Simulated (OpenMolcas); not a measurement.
## Multiconfigurational calculation, with input and output: V⁴⁺

- system: V⁴⁺, among 6 point charges of −1.1 e at 1.78 Å, octahedron (Oh), whose field is part of the energies.
- method: state-averaged SS-CASPT2, IPEA shift 0.25, imaginary shift 0.1 hartree, closed shells 3s 3p correlated, active space 1 electron in the shell 3d, basis ANO-RCC-VTZP, DKH2 scalar Hamiltonian, spin-orbit coupling by RASSI with atomic mean-field integrals (OpenMolcas)

## Input
```
&GATEWAY
Coord
1

V 0.0 0.0 0.0
Basis=ANO-RCC-VTZP
Group=XYZ
NoMove
AngMom=0.0 0.0 0.0
AMFI
XField
3 Angstrom 0
1.780000 0.000000 0.000000 -1.100000
0.000000 1.780000 0.000000 -1.100000
0.000000 0.000000 1.780000 -1.100000
&SEWARD
&RASSCF
FileOrb=start.orb
Symmetry=1
Spin=2
nActEl=1 0 0
Inactive=3 6
Ras2=5 0
CIRoot=5 5 1
SDav=5
CIMx=300
Iter=120 100
PrWF=0.3
OrbListing=Nothing
MaxOrb=0
>>> COPY $Project.JobIph JOB001
&RASSI
NrOfJobIphs=1 5
1 2 3 4 5
IphNames
JOB001
EJob
SpinOrbit
DIPRint=1.0
SOCoupling=1000.0
Subsets=2
Property=9
'ANGMOM' 1 'ANGMOM' 2 'ANGMOM' 3 'MLTPL  1' 1 'MLTPL  1' 2 'MLTPL  1' 3
'AMFI' 1 'AMFI' 2 'AMFI' 3
SOProperty=3
'ANGMOM' 1 'ANGMOM' 2 'ANGMOM' 3
>>> COPY JOB001 $Project.JobIph
&CASPT2
Multistate=5 1 2 3 4 5
NoMult
Frozen=2 3
IPEA=0.25
Imaginary=0.1
MaxIter=60
WThr=0.0 0.3 0.05
PrWF=0.5
NoMix
```

The file start.orb holds starting orbitals from an earlier step. A driver script formed the levels outside the program, from RASSI's spin-orbit matrix and the CASPT2 energies (for multi-state variants, the effective Hamiltonian), averaged over the components of each term or state. The log and the time are those of the CASPT2 step.

Launched with:
```bash
OMP_NUM_THREADS=1 MOLCAS_MEM=1689 MOLCAS_PROJECT=a pymolcas a.inp > a.log  # once for each step of the input, in one work folder
```

## Log (extracts)
```
--- CASPT2 ---
Orbital specifications:
      -----------------------

      Symmetry species                           1   2
                                                ag  au
      Frozen orbitals                            2   3
      Inactive orbitals                          1   3
      Active orbitals                            5   0
      Secondary orbitals                        22  23
      Deleted orbitals                           0   0
      Number of basis functions                 30  29
Type of calculation                        SS-CASPT2
      Fock operator                              state-specific
      IPEA shift                                 0.25
      Real shift                                 0.00
      Imaginary shift                            0.10
      The input orbitals will be transformed to quasi-canonical
Reference energy:        -952.5527530409
      E2 (Non-variational):      -0.2663871263
      Shift correction:          -0.0000709956
      E2 (Variational):          -0.2664581219
      Total energy:            -952.8192111628
      Residual norm:              0.0000000406
      Reference weight:           0.96108
      Contributions to the CASPT2 correlation energy
      Active & Virtual Only:          0.0000000001
      One Inactive Excited:          -0.0567438898
      Two Inactive Excited:          -0.2096432365
Reference energy:        -952.5527530409
      E2 (Non-variational):      -0.2660798751
      Shift correction:          -0.0000706904
      E2 (Variational):          -0.2661505655
      Total energy:            -952.8189036063
      Residual norm:              0.0000000399
      Reference weight:           0.96118
      Contributions to the CASPT2 correlation energy
      Active & Virtual Only:          0.0000000001
      One Inactive Excited:          -0.0564360737
      Two Inactive Excited:          -0.2096438015
::    CASPT2 Root  1     Total energy:   -952.81921116
::    CASPT2 Root  2     Total energy:   -952.81890361
::    CASPT2 Root  3     Total energy:   -952.81882908
::    CASPT2 Root  4     Total energy:   -952.80085703
::    CASPT2 Root  5     Total energy:   -952.80077474
```

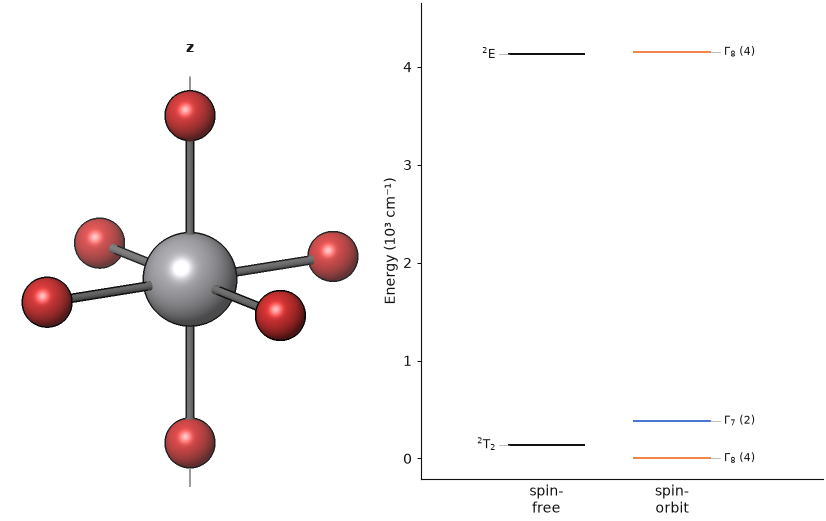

Figure 1. V⁴⁺ (3d) among 6 point charges of −1.1 e at 1.78 Å, arranged as: octahedron (Oh), with its levels. Labels give the representation in O, Td, D4 or D3 as the site allows (double group for half-integer spin) where it could be assigned and, in brackets, the degeneracy; spin-free states, where drawn, share the zero of the spin-orbit levels. The ground level is Γ₈, 4-fold degenerate, 100 % from states of spin multiplicity 2. The next level lies at 383 cm⁻¹ (Γ₇). The lowest spin-free state is ²T₂, from the free-ion D term; of the same spin there follows at 3,990 cm⁻¹ (²E) above it. A ligand-field fit to the spin-free states gives |10Dq| = 3,990 cm⁻¹.

## Summary

- outcome: converged
- energy of the lowest spin-free term: −952.81898 hartree
- energy of the lowest spin-orbit level: −952.81963 hartree
- CASPT2 correlation energy: −0.2662 hartree
- largest spread among components of a term: 83.9 cm⁻¹
- lowest reference weight: 0.961
- hardware: 1 thread of AMD EPYC (Zen 5), 450 GiB of memory available, shared host
- wall time: 0.57 s

## Remarks

The components of ²T2, which symmetry makes degenerate, are split by 84 cm⁻¹ in CASPT2. This is an artefact; the levels of such states rest on averages and are uncertain by about as much. To bear in mind: point charges lack covalency, field too small at true ligand charges.
